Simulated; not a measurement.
# Lu_Sn in SnO2 (P4_2/mnm), charge +1

One charge state (+1) of a substitutional impurity in SnO2 (P4_2/mnm), run in a cell of 72 host atoms with 1 Sn taken out and 1 Lu put in.

Main program and level: unnamed code; plane-wave PAW DFT, r2SCAN; relaxation and single points of a defect supercell at fixed charge in a uniform background.

**1. The structure**

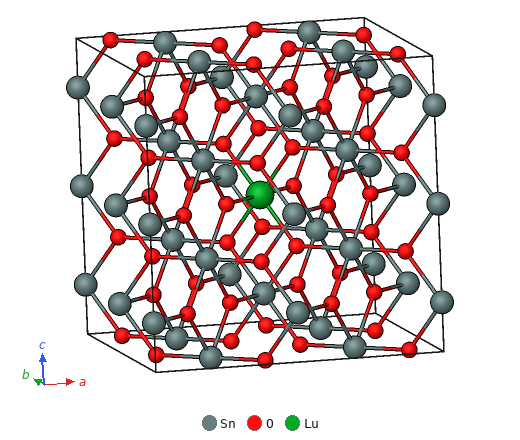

Start, viewed slightly off an axis; tin teal, oxygen red, lutetium green. Some periodic images of atoms are drawn too.

The cell holds 72 atoms: 23 Sn, 48 O and 1 Lu. Its edges and angles: a = 9.516 Å, b = 9.516 Å, c = 9.602 Å, α = 90.0°, β = 90.0°, γ = 90.0°. It derives from SnO2 (space group P4_2/mnm). Nearest the centre at fractional (0.500, 0.500, 0.667): Lu68 at 0.00 Å, O71 at 2.06 Å, O18 at 2.06 Å, O28 at 2.07 Å, O45 at 2.07 Å, O34 at 2.07 Å, O51 at 2.07 Å, Sn62 at 3.20 Å. The cell carries charge +1.

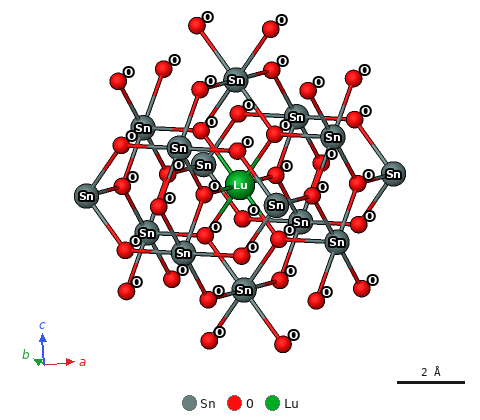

The atoms within 5 Å of the centre.

Known beforehand: the electronic dielectric constant, (4.60, 4.60, 4.91), and the static one, (13.48, 13.48, 10.42), from a response run on this crystal (DFPT, PBEsol) at that run's own cell.

The cell's shortest repeat is 9.5 Å.

The total moment is held at 2 μB.

**2. Geometry, r2SCAN**

Each atom starts 0.05 Å or so off its site in a random direction: a symmetric start keeps its symmetry, and would miss off-centre moves and Jahn–Teller distortions. Forces are taken at one point at (¼, ¼, ¼). The cell holds 1 electron fewer than the neutral one, with a uniform background that keeps it neutral on the whole. The moment is locked at 2 μB to get this spin state; other moments, where tried, are runs of their own.

File qp1_M2.relax/input.yaml:

```yaml
crystal:
  lattice:
    - [9.51550307, 0.0, 0.0]
    - [0.0, 9.51550307, 0.0]
    - [0.0, 0.0, 9.60204439]
  atoms:
    - { symbol: Sn, position: [0.25, 0.25, 0.16666667] }
    - { symbol: Sn, position: [0.0, 0.0, 0.0] }
    - { symbol: O, position: [0.09702862, 0.40297138, 0.16666667] }
    - { symbol: O, position: [0.40297138, 0.09702862, 0.16666667] }
    - { symbol: O, position: [0.15297138, 0.15297138, 0.0] }
    - { symbol: O, position: [0.34702862, 0.34702862, 0.0] }
    - { symbol: Sn, position: [0.25, 0.25, 0.5] }
    - { symbol: Sn, position: [0.0, 0.0, 0.33333333] }
    - { symbol: O, position: [0.09702862, 0.40297138, 0.5] }
    - { symbol: O, position: [0.40297138, 0.09702862, 0.5] }
    - { symbol: O, position: [0.15297138, 0.15297138, 0.33333333] }
    - { symbol: O, position: [0.34702862, 0.34702862, 0.33333333] }
    - { symbol: Sn, position: [0.25, 0.25, 0.83333333] }
    - { symbol: Sn, position: [0.0, 0.0, 0.66666667] }
    - { symbol: O, position: [0.09702862, 0.40297138, 0.83333333] }
    - { symbol: O, position: [0.40297138, 0.09702862, 0.83333333] }
    - { symbol: O, position: [0.15297138, 0.15297138, 0.66666667] }
    - { symbol: O, position: [0.34702862, 0.34702862, 0.66666667] }
    - { symbol: Sn, position: [0.25, 0.75, 0.16666667] }
    - { symbol: Sn, position: [0.0, 0.5, 0.0] }
    - { symbol: O, position: [0.09702862, 0.90297138, 0.16666667] }
    - { symbol: O, position: [0.40297138, 0.59702862, 0.16666667] }
    - { symbol: O, position: [0.15297138, 0.65297138, 0.0] }
    - { symbol: O, position: [0.34702862, 0.84702862, 0.0] }
    - { symbol: Sn, position: [0.25, 0.75, 0.5] }
    - { symbol: Sn, position: [0.0, 0.5, 0.33333333] }
    - { symbol: O, position: [0.09702862, 0.90297138, 0.5] }
    - { symbol: O, position: [0.40297138, 0.59702862, 0.5] }
    - { symbol: O, position: [0.15297138, 0.65297138, 0.33333333] }
    - { symbol: O, position: [0.34702862, 0.84702862, 0.33333333] }
    - { symbol: Sn, position: [0.25, 0.75, 0.83333333] }
    - { symbol: Sn, position: [0.0, 0.5, 0.66666667] }
    - { symbol: O, position: [0.09702862, 0.90297138, 0.83333333] }
    - { symbol: O, position: [0.40297138, 0.59702862, 0.83333333] }
    - { symbol: O, position: [0.15297138, 0.65297138, 0.66666667] }
    - { symbol: O, position: [0.34702862, 0.84702862, 0.66666667] }
    - { symbol: Sn, position: [0.75, 0.25, 0.16666667] }
    - { symbol: Sn, position: [0.5, 0.0, 0.0] }
    - { symbol: O, position: [0.59702862, 0.40297138, 0.16666667] }
    - { symbol: O, position: [0.90297138, 0.09702862, 0.16666667] }
    - { symbol: O, position: [0.65297138, 0.15297138, 0.0] }
    - { symbol: O, position: [0.84702862, 0.34702862, 0.0] }
    - { symbol: Sn, position: [0.75, 0.25, 0.5] }
    - { symbol: Sn, position: [0.5, 0.0, 0.33333333] }
    - { symbol: O, position: [0.59702862, 0.40297138, 0.5] }
    - { symbol: O, position: [0.90297138, 0.09702862, 0.5] }
    - { symbol: O, position: [0.65297138, 0.15297138, 0.33333333] }
    - { symbol: O, position: [0.84702862, 0.34702862, 0.33333333] }
    - { symbol: Sn, position: [0.75, 0.25, 0.83333333] }
    - { symbol: Sn, position: [0.5, 0.0, 0.66666667] }
    - { symbol: O, position: [0.59702862, 0.40297138, 0.83333333] }
    - { symbol: O, position: [0.90297138, 0.09702862, 0.83333333] }
    - { symbol: O, position: [0.65297138, 0.15297138, 0.66666667] }
    - { symbol: O, position: [0.84702862, 0.34702862, 0.66666667] }
    - { symbol: Sn, position: [0.75, 0.75, 0.16666667] }
    - { symbol: Sn, position: [0.5, 0.5, 0.0] }
    - { symbol: O, position: [0.59702862, 0.90297138, 0.16666667] }
    - { symbol: O, position: [0.90297138, 0.59702862, 0.16666667] }
    - { symbol: O, position: [0.65297138, 0.65297138, 0.0] }
    - { symbol: O, position: [0.84702862, 0.84702862, 0.0] }
    - { symbol: Sn, position: [0.75, 0.75, 0.5] }
    - { symbol: Sn, position: [0.5, 0.5, 0.33333333] }
    - { symbol: O, position: [0.59702862, 0.90297138, 0.5] }
    - { symbol: O, position: [0.90297138, 0.59702862, 0.5] }
    - { symbol: O, position: [0.65297138, 0.65297138, 0.33333333] }
    - { symbol: O, position: [0.84702862, 0.84702862, 0.33333333] }
    - { symbol: Sn, position: [0.75, 0.75, 0.83333333] }
    - { symbol: Lu, position: [0.5, 0.5, 0.66666667] }
    - { symbol: O, position: [0.59702862, 0.90297138, 0.83333333] }
    - { symbol: O, position: [0.90297138, 0.59702862, 0.83333333] }
    - { symbol: O, position: [0.65297138, 0.65297138, 0.66666667] }
    - { symbol: O, position: [0.84702862, 0.84702862, 0.66666667] }
  host:
    repeats: [2, 2, 3]
    atoms:
      - { symbol: Sn, position: [0.5, 0.5, 0.5] }
      - { symbol: Sn, position: [0.0, 0.0, 0.0] }
      - { symbol: O, position: [0.19405723, 0.80594277, 0.5] }
      - { symbol: O, position: [0.80594277, 0.19405723, 0.5] }
      - { symbol: O, position: [0.30594277, 0.30594277, 0.0] }
      - { symbol: O, position: [0.69405723, 0.69405723, 0.0] }
total_charge: 1
basis:
  ecutwfc: 500
  xc_grid: 2
hamiltonian:
  xc: r2scan
  pseudopotentials: { kind: paw, paw: { folder: soft_1 } }
kpoints:
  mp_grid: { grid: [1, 1, 1], shift: [0.25, 0.25, 0.25] }
magnetization:
  spin_polarized: true
  initial_magnetization: 2
  spin_locking: { lock_magnetization: hard }
scf:
  occupations: { method: fixed }
  max_iter: 100
output:
  forces: true
  charged_corrections:
    epsilon: [4.6, 4.6, 4.91]
    static_epsilon: [13.48, 13.48, 10.42]
    defect_position: [0.5, 0.5, 0.666667]
relax:
  f_tol: 0.02
  max_steps: 80
  random_displacement: { amplitude: 0.05, seed: 6501 }
checkpoint:
  write: "../qp1_M2.relax.run"
  compress: false
  write_wavefunctions: true
  write_every: 100000
```

Run with:

```
dft run input.yaml --threads 4 --pin off --max-ram 15073MiB --backend cpu --events-out ev --progress --plain --runs-dir out
```

Numbers of over 12 decimals in the logs are rounded to 6 here.

What it wrote:

```text
[... repeated set-up lines and file paths are left out, and long positions are rounded to six places ...]
Warning: This run holds its total moment fixed (magnetization.spin_locking.lock_magnetization: hard) and mixes its density by anderson or broyden (scf.mixing.algorithm, typed or taken by auto). [...]
Engine: dft, aarch64-unknown-linux-gnu
Pseudopotentials: kind: paw
Pseudopotential: Sn, paw, valence charge 14, recommended cutoff 500 eV (meta_gga), soft_1/Sn.paw
Pseudopotential: O, paw, valence charge 6, recommended cutoff 500 eV (meta_gga), soft_1/O.paw
Pseudopotential: Lu, paw, valence charge 25, recommended cutoff 500 eV (meta_gga), soft_1/Lu.paw
Functional definition: r2SCAN
  parameter k0 = 0.174
  parameter k1 = 0.065
  parameter a1 = 4.9479
  exchange = r2scan_x(k0 = k0, k1 = k1, a1 = a1)
  correlation = r2scan_c
Crystal: 72 atoms, lattice volume = 869.415 Å³
Basis set: ecut = 500 eV, 22119 PW (Γ), exchange–correlation on 144×144×144 points (8 copies of the dense FFT grid, shifted against one another)
Bands: 390, of which v1, the nominal top of the filled ones, is band 317 counted from 1 (316 counted from 0)
Symmetry: 1 space group operations
k-points: 1
Non-local potential: Sn, projectors of the file, l = 0: 2, l = 1: 2, l = 2: 2, l = 3: 1
Non-local potential: O, projectors of the file, l = 0: 2, l = 1: 2, l = 2: 1
Non-local potential: Lu, projectors of the file, l = 0: 3, l = 1: 2, l = 2: 2, l = 3: 3
PAW form: soft (Blöchl's): semilocal exchange-correlation on the pseudo side does not see the compensation charge
PAW frozen core: Sn, regenerated for the run's functional (the file was generated under x = pbe(κ = 0.804, μ = 0.219515), c = pbe(β = 0.066725))
PAW frozen core: O, regenerated for the run's functional (the file was generated under x = pbe(κ = 0.804, μ = 0.219515), c = pbe(β = 0.066725))
PAW frozen core: Lu, regenerated for the run's functional (the file was generated under x = pbe(κ = 0.804, μ = 0.219515), c = pbe(β = 0.066725))
PAW one-centre angular grid: Sn, 590 points (default); XC on 160 Gauss nodes
PAW one-centre angular grid: O, 302 points (default); XC on 160 Gauss nodes
PAW one-centre angular grid: Lu, 974 points (default); XC on 160 Gauss nodes
Initial density: superposition of atomic densities (chi_scale 0.1, normalization cell, long waves kept (reshape's long-wave potential 0.37 eV rms))
Starting moments: Σ|m| = 2 μB on 72 of 72 sites
Initial wavefunctions: pseudopotential atomic-orbital guess
Functional: x = r2scan, c = r2scan; τ floored in thin density (d = 2e-4 eV/Å³)
SCF iter   1: F=—  HF=-180962.222479 eV  |F-HF|=—  |Δ(HF+E_count)|=         —  Δρ=4.59e-2 (↑4.49e-2 ↓4.59e-2)  dr2=9.28e1  dr2_τ=1.68e0  dr2_m=3.85e-1  M=2.000 μB ∫|m|=2.131 μB  β_m=1.20  ethr=3.10e-3  ⟨swp⟩=4.0  Hψ=2651  notcnv=0  defer=138
preconditioner: auto → Resta (q_TF=auto, 2.588 Å⁻¹)  ε∞=3.4  [insulator: Δε(μ)=0.052 eV  Ē_g=20.492 eV  n_scr=250 (ndim 8)  ℏωp=31.5 eV  f_vac=0.000  ε∞_Penn≈3.4]
spin=Collinear: Resta preconditioning applied to the charge; magnetization (m = ρ↑ − ρ↓) channel mixes plain (no charge-response kernel on spin).
SCF iter   2: F=—  HF=-180949.159016 eV  |F-HF|=—  |Δ(HF+E_count)|=    1.31e1  Δρ=2.97e-2 (↑2.91e-2 ↓2.97e-2)  dr2=3.50e1  dr2_τ=1.59e-1  dr2_m=1.98e-1  M=2.000 μB ∫|m|=2.356 μB  β_m=1.20  ethr=3.10e-3  ⟨swp⟩=2.5  Hψ=1491  notcnv=0  defer=140  κ⁻¹=1.0e0(r=1)
SCF iter   3: F=—  HF=-180945.278733 eV  |F-HF|=—  |Δ(HF+E_count)|=    3.88e0  Δρ=2.39e-2 (↑1.52e-2 ↓2.39e-2)  dr2=8.45e0  dr2_τ=1.63e-1  dr2_m=7.80e-1  M=2.000 μB ∫|m|=2.530 μB  β_m=1.20  ethr=3.10e-3  ⟨swp⟩=3.0  Hψ=2150  notcnv=0  defer=139  κ⁻¹=1.9e-1(r=2)
SCF iter   4: F=—  HF=-180945.089474 eV  |F-HF|=—  |Δ(HF+E_count)|=   1.89e-1  Δρ=1.34e-2 (↑1.18e-2 ↓1.34e-2)  dr2=3.66e0  dr2_τ=4.43e-2  dr2_m=5.73e-2  M=2.000 μB ∫|m|=2.390 μB  β_m=1.20  ethr=1.33e-3  ⟨swp⟩=2.5  Hψ=1005  notcnv=0  defer=142  κ⁻¹=3.8e-2(r=3)
SCF iter   5: F=—  HF=-180945.272234 eV  |F-HF|=—  |Δ(HF+E_count)|=   1.83e-1  Δρ=1.43e-2 (↑6.69e-3 ↓1.43e-2)  dr2=1.96e0  dr2_τ=3.53e-2  dr2_m=3.26e-1  M=2.000 μB ∫|m|=2.369 μB  β_m=1.20  ethr=5.77e-4  ⟨swp⟩=2.5  Hψ=1285  notcnv=0  defer=142  κ⁻¹=2.2e-2(r=4)
SCF iter   6: F=—  HF=-180945.311604 eV  |F-HF|=—  |Δ(HF+E_count)|=   3.94e-2  Δρ=8.01e-3 (↑5.96e-3 ↓8.01e-3)  dr2=1.03e0  dr2_τ=1.72e-2  dr2_m=6.61e-2  M=2.000 μB ∫|m|=2.336 μB  β_m=1.20  ethr=3.10e-4  ⟨swp⟩=2.5  Hψ=1488  notcnv=0  defer=142  κ⁻¹=9.2e-3(r=5)
SCF iter   7: F=—  HF=-180945.663207 eV  |F-HF|=—  |Δ(HF+E_count)|=   3.52e-1  Δρ=3.29e-2 (↑3.72e-3 ↓3.29e-2)  dr2=9.84e0  dr2_τ=1.49e-2  dr2_m=2.07e0  M=2.000 μB ∫|m|=2.393 μB  β_m=1.20  ethr=1.62e-4  ⟨swp⟩=3.0  Hψ=1285  notcnv=0  defer=142  κ⁻¹=4.0e-3(r=6)
SCF iter   8: F=—  HF=-180945.510461 eV  |F-HF|=—  |Δ(HF+E_count)|=   1.53e-1  Δρ=6.79e-3 (↑3.14e-3 ↓6.79e-3)  dr2=4.87e-1  dr2_τ=1.16e-2  dr2_m=8.44e-2  M=2.000 μB ∫|m|=2.316 μB  β_m=1.20  ethr=1.62e-4  ⟨swp⟩=2.5  Hψ=1488  notcnv=0  defer=142  κ⁻¹=2.0e-3(r=7)
SCF iter   9: F=—  HF=-180945.604772 eV  |F-HF|=—  |Δ(HF+E_count)|=   9.43e-2  Δρ=1.16e-2 (↑2.19e-3 ↓1.16e-2)  dr2=1.34e0  dr2_τ=3.29e-3  dr2_m=2.18e-1  M=2.000 μB ∫|m|=2.324 μB  β_m=1.20  ethr=7.68e-5  ⟨swp⟩=2.5  Hψ=1284  notcnv=0  defer=142  κ⁻¹=7.9e-4(r=8)
[...]
NSCF: frozen V_eff on 1 k-points
the band table was solved once a step of the walk had ended and its energy, with any forces and stress, was formed, with the checks that follow a solve (3384 applications of the Hamiltonian). They found nothing against the state; [...]
iter 1 solved again at ethr=1.30e-12 eV; its pass at ethr=3.10e-3 eV (dr2=8.23e-9 eV) is discarded
SCF iter   1: F=—  HF=-180947.550113 eV  |F-HF|=—  |Δ(HF+E_count)|=         —  Δρ=7.95e-7 (↑5.66e-7 ↓7.95e-7)  dr2=8.29e-9  dr2_τ=1.21e-10  dr2_m=6.32e-10  M=2.000 μB ∫|m|=2.324 μB  β_m=1.20  ethr=1.30e-12  ⟨swp⟩=2.0  Hψ=2797  notcnv=0
SCF iter   2: F=-180947.550113 eV  HF=-180947.550113 eV  |F-HF|=2.07e-9  |Δ(HF+E_count)|=   2.36e-9  Δρ=5.63e-7 (↑4.64e-7 ↓5.63e-7)  dr2=3.78e-9  dr2_τ=6.09e-11  dr2_m=3.95e-10  M=2.000 μB ∫|m|=2.324 μB  ethr=1.30e-12  ⟨swp⟩=4.0  Hψ=2060  notcnv=0
SCF 7 converged in 2 iterations: F = -180947.550113 eV  dr2 = 3.78e-9
NSCF: frozen V_eff on 1 k-points
the band table was solved once a step of the walk had ended and its energy, with any forces and stress, was formed, with the checks that follow a solve (2468 applications of the Hamiltonian). They found nothing against the state; [...]
SCF converged after 2 iterations
Stability not checked: this state was not tested for a lower state beside it, because the mixer in use, unlike msr1, does not test its closes by its own steps (another_mixer; see scf.mixing.algorithm and scf.lower_state_search)
Magnetization: 2.0000 μB (318.0000 up, 316.0000 down)
Absolute magnetization: 2.3323 μB (∫|ρ↑−ρ↓|, with the PAW one-centre terms)
Spin contamination: 0.0032 ħ² per cell (⟨S²⟩ above its minimum at these occupations)
Per-site moments (μB) at R_I (Å): [(-0.000113788, 0.848060), (-0.000618439, 0.846530), (0.025551, 0.848229), [... 69 left out ...]
Free energy (F): -180947.550113 eV
Harris-Foulkes:  -180947.550113 eV  (|F-HF|=2.07e-9)
Internal energy: -180947.550113 eV  (E = F + TS)
E sigma→0 (E₀):  -180947.550113 eV
Fermi energy:    8.717414 (↑ 8.746474, ↓ 8.649362) eV
--- Per-component energies (eV) ---
  E_band       = -1854.492417
  E_kinetic    = 12499.577478
  E_local      = -44764.804347  (includes V_loc(G=0)·N_el)
  E_nonlocal   = 6493.266142
  E_hartree    = 20144.426637
  E_xc         = -6239.338130
  E_vxc        = -7104.147853  (∫ρ·V_xc dr)
  E_paw        = -116543.497461  (= ΣΔE_a)
  E_vpaw       = -9711.581303  (= ΣTr[D̂ρ^β])
  E_aug_tail   = 0.014781  (compensation charges beyond the density's cutoff)
  E_vtau       = 444.331241  (kinetic-family band-sum trace: ∫τ·v_τ [+ j·A + Jᵃ·Aᵃ] dr)
  E_ewald      = -52553.247532
  E_core_change = 16.052318  (= ΣΔE_core)
  E_smearing   = -0.000000  (= −TS)
  E_closure    = -0.000000  (closes the sum)
  E_deformation_potential = 17.828161  (in the stress; not in F)
  Σ components = -180947.550113   (vs F -180947.550113, Δ=0.00e0)
--- Forces (eV/Å), atoms counted from 1 ---
  atom   1  Sn    -0.00289626     0.00347920     0.00044326
  atom   2  Sn    -0.00020730    -0.00185729     0.00041643
  [... 15 atoms left out ...]
  atom  18  O      0.00225235    -0.00068425    -0.00166433
  [... 9 atoms left out ...]
  atom  28  O      0.00121314    -0.00088434    -0.00059399
  [... 5 atoms left out ...]
  atom  34  O      0.00089110    -0.00027410     0.00015815
  [... 10 atoms left out ...]
  atom  45  O     -0.00043169    -0.00274261     0.00011648
  [... 5 atoms left out ...]
  atom  51  O      0.00203642    -0.00098005    -0.00179312
  [... 1 atom left out ...]
  atom  53  O      0.00020522    -0.00076671    -0.00038598
  [... 2 atoms left out ...]
  atom  56  Sn     0.00653944     0.00152018     0.00176805
  [... 5 atoms left out ...]
  atom  62  Sn    -0.00070288     0.00482874    -0.00117671
  [... 5 atoms left out ...]
  atom  68  Lu    -0.00017668     0.00085717     0.00205438
  [... 2 atoms left out ...]
  atom  71  O      0.00150931    -0.00082803     0.00047267
  [... 1 atom left out ...]
  max |Σ_I F_I| component: 1.79e-3 eV/Å
--- Charged-cell corrections in eV (Makov–Payne, q = +1.000 e, ε = [13.480, 13.480, 10.420]) ---
  F (periodic)     = -180947.550113  (uncorrected; the corrections below are reported, never added to it)
  E_corr1          = +0.171879  (monopole, q²α_M/2ε̄L, of the cell on which ε is isotropic)
  F Makov-Payne    = -180947.378233  (F + E_corr1; no measured alignment; for a localised charge, not one spread in a band: unchecked)
  no potential alignment in this run, which stands beside a crystal: run the host's input off dft write-host-input, and read the two finished runs by dft place-levels (neither reads a slab, a wire or a sheet, whose cell leaves a vacuum)
--- Band table (eV) ---
  k-point 0 ↑: bands = ["-45.7273", "-16.0591", "-16.0516", "-15.8877", [... 382 left out ...] "20.9755", "21.0144", "21.0327", "21.0751"]
  k-point 0 ↓: bands = ["-45.6787", "-16.0413", "-15.9977", "-15.8826", [... 382 left out ...] "20.9910", "21.0316", "21.0544", "21.0974"]
--- Relaxed structure (6 steps of the walk, 6 accepted, 0 SCFs on fresh bases) ---
  F+E_penalty+E_count = -180947.55011284 eV   max|allowed force component| = 7.269e-3 eV/Å
  atoms:
    - { symbol: Sn, position: [0.249931, 0.249674, 0.166072] }
    - { symbol: Sn, position: [-0.000385, -0.000565, 4.3080782034277784e-5] }
    [... 15 atoms left out ...]
    - { symbol: O, position: [0.340807, 0.340792, 0.665915] }
    [... 9 atoms left out ...]
    - { symbol: O, position: [0.398697, 0.600073, 0.489785] }
    [... 5 atoms left out ...]
    - { symbol: O, position: [0.398797, 0.600196, 0.842324] }
    [... 10 atoms left out ...]
    - { symbol: O, position: [0.600261, 0.398667, 0.489854] }
    [... 5 atoms left out ...]
    - { symbol: O, position: [0.600288, 0.398728, 0.842366] }
    [... 1 atom left out ...]
    - { symbol: O, position: [0.651683, 0.153846, 0.666011] }
    [... 2 atoms left out ...]
    - { symbol: Sn, position: [0.499649, 0.499704, 0.001490] }
    [... 5 atoms left out ...]
    - { symbol: Sn, position: [0.499408, 0.499054, 0.330671] }
    [... 5 atoms left out ...]
    - { symbol: Lu, position: [0.499526, 0.499436, 0.666067] }
    [... 2 atoms left out ...]
    - { symbol: O, position: [0.658194, 0.658122, 0.666256] }
    [... 1 atom left out ...]
```

Run time: 19 min. Hardware: 4 threads of Arm Neoverse V2, shared host; peak memory 5 GiB.

Relaxation path:

| step | energy less that of the first step (eV) | largest force component (eV/Å) |
| --- | --- | --- |
| 1 | 0.0000 | 2.7490 |
| 2 | -1.6453 | 0.8746 |
| 3 | -1.9591 | 0.0904 |
| 4 | -1.9636 | 0.0321 |
| 5 | -1.9642 | 0.0219 |
| 6 | -1.9644 | 0.0073 |

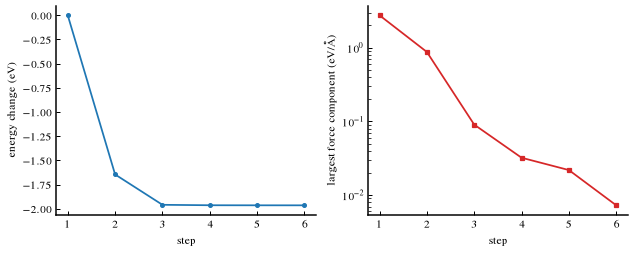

Energy and largest force along the relaxation.

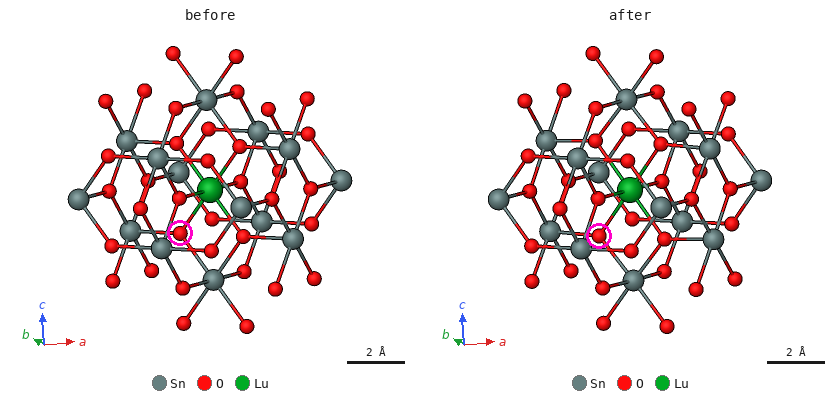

Before and after: the atoms that start within 5 Å of the centre. O28, which moves most, is ringed if it is among them.

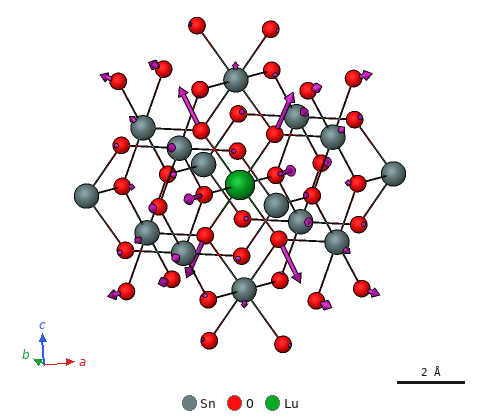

Displacements in the relaxation from the typed sites near the centre, exaggerated, the mean shift taken out; the longest in the cell stands for 0.11 Å.

The atoms that moved most (Å, from the sites as typed, ahead of the random displacement, the mean shift of all atoms taken out):

```
atom      dx      dy      dz  length
 O28  -0.036   0.035  -0.092   0.105
 O34  -0.035   0.036   0.092   0.105
 O51   0.035  -0.035   0.092   0.105
 O45   0.035  -0.035  -0.092   0.104
 O71   0.054   0.055   0.002   0.077
 O18  -0.055  -0.054  -0.002   0.077
 O47   0.020  -0.028  -0.009   0.036
 O29  -0.029   0.020  -0.009   0.036
```

The largest force component ends at 0.0073 eV/Å, within the tolerance of 0.02 eV/Å. The energy fell by 1.96 eV, counted from the randomly displaced start.

Neighbours of Lu68 at the end:

```
atom  distance (Å)
 O71         2.135
 O18         2.135
 O45         2.168
 O34         2.168
 O28         2.169
 O51         2.169
Sn62         3.220
Sn56         3.221
```

(Continued in part 2 of 2.)

[Logs are printed without paths, hosts, clocks, repeated set-up lines and the standing remarks that a program may print on its own settings, such as how far it seeks lower states.]

[Hosts, paths, dates, database ids (printed as entryN), source tags and the programs' standing remarks are cut or masked in the printed files.]

[A defect's name tells the site on which it was built; relaxed atoms can leave that site.]

[For some hosts the program warned that the k-mesh of the response run may be too coarse for force constants and the static dielectric constant; such warnings are not shown here.]
